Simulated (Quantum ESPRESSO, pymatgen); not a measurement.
# Lattice constants of HfMo₂: measured and computed

HfMo₂ (space group Fd3̄m, No. 227), with a = 7.550 Å, as measured (Metallofizika 46, 84 (1973)). The cell and the atoms were relaxed at zero pressure with six functionals in Quantum ESPRESSO.

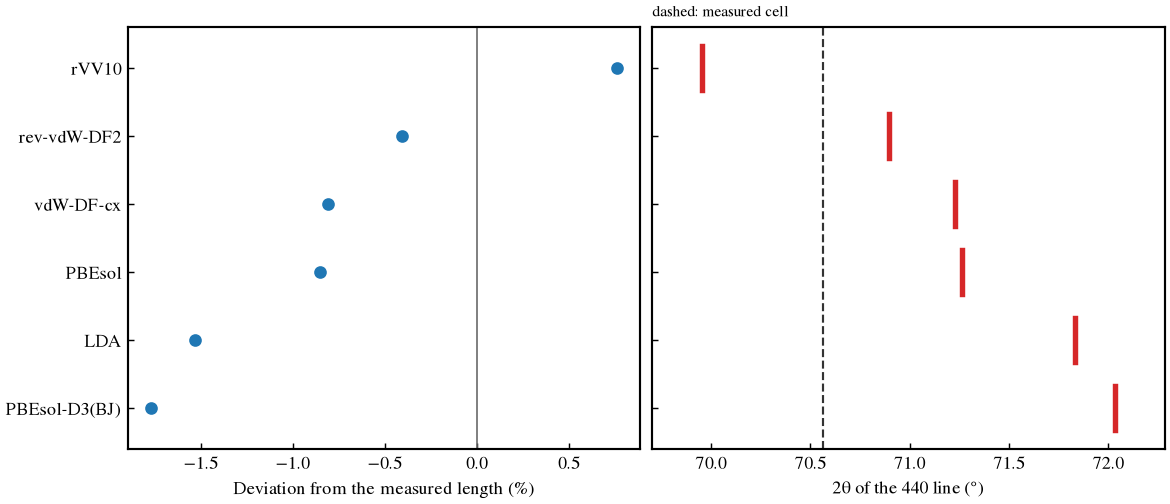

rev-vdW-DF2 comes closest to the measured volume (−1.2 %); PBEsol-D3(BJ) gives the smallest cell (−5.2 %) and rVV10 the largest (+2.3 %). The dispersion correction in PBEsol-D3(BJ) makes the cell's volume 2.8 % smaller than with PBEsol alone. In a powder pattern that matters: with Cu Kα radiation (1.5418 Å) the (440) line stands at 70.57° for the measured cell and between 69.95° and 72.03° for the computed ones, a smaller cell giving the larger angle. The computed cells leave out thermal expansion and zero-point motion, which usually make a real cell slightly larger; the temperature of the measurement isn't recorded.

| functional | a (Å) | volume (%) |
| --- | --- | --- |
| measured | 7.550 |  |
| PBEsol-D3(BJ) | 7.416 | −5.2 |
| LDA | 7.434 | −4.5 |
| PBEsol | 7.486 | −2.5 |
| vdW-DF-cx | 7.489 | −2.4 |
| rev-vdW-DF2 | 7.519 | −1.2 |
| rVV10 | 7.608 | +2.3 |

Wall times of the underlying runs (HfMo2), on shared hosts:

| program | run | level | atoms | k-mesh | cutoff | hardware | wall time |
| --- | --- | --- | --- | --- | --- | --- | --- |
| pymatgen | X-ray powder pattern | – | – | – | – | 4 threads of Arm Neoverse V1 | 2.7 s |
| Quantum ESPRESSO's pw.x | cell relaxation | PBEsol | 6 | 8×8×8 | 544.2 eV | 4 MPI ranks of Arm Neoverse V1 | 4 min |
| Quantum ESPRESSO's pw.x | cell relaxation | LDA | 6 | 8×8×8 | 544.2 eV | 4 MPI ranks of Arm Neoverse V1 | 3.9 min |
| Quantum ESPRESSO's pw.x | cell relaxation | PBEsol-D3(BJ) | 6 | 8×8×8 | 544.2 eV | 4 MPI ranks of Arm Neoverse V1 | 3.8 min |
| Quantum ESPRESSO's pw.x | cell relaxation | vdW-DF-cx | 6 | 8×8×8 | 544.2 eV | 4 MPI ranks of Arm Neoverse V1 | 4.6 min |
| Quantum ESPRESSO's pw.x | cell relaxation | rVV10 | 6 | 8×8×8 | 544.2 eV | 4 MPI ranks of Arm Neoverse V1 | 4.3 min |
| Quantum ESPRESSO's pw.x | cell relaxation | rev-vdW-DF2 | 6 | 8×8×8 | 544.2 eV | 4 MPI ranks of Arm Neoverse V1 | 4.6 min |

[This study's Quantum ESPRESSO runs used version 7.5.]
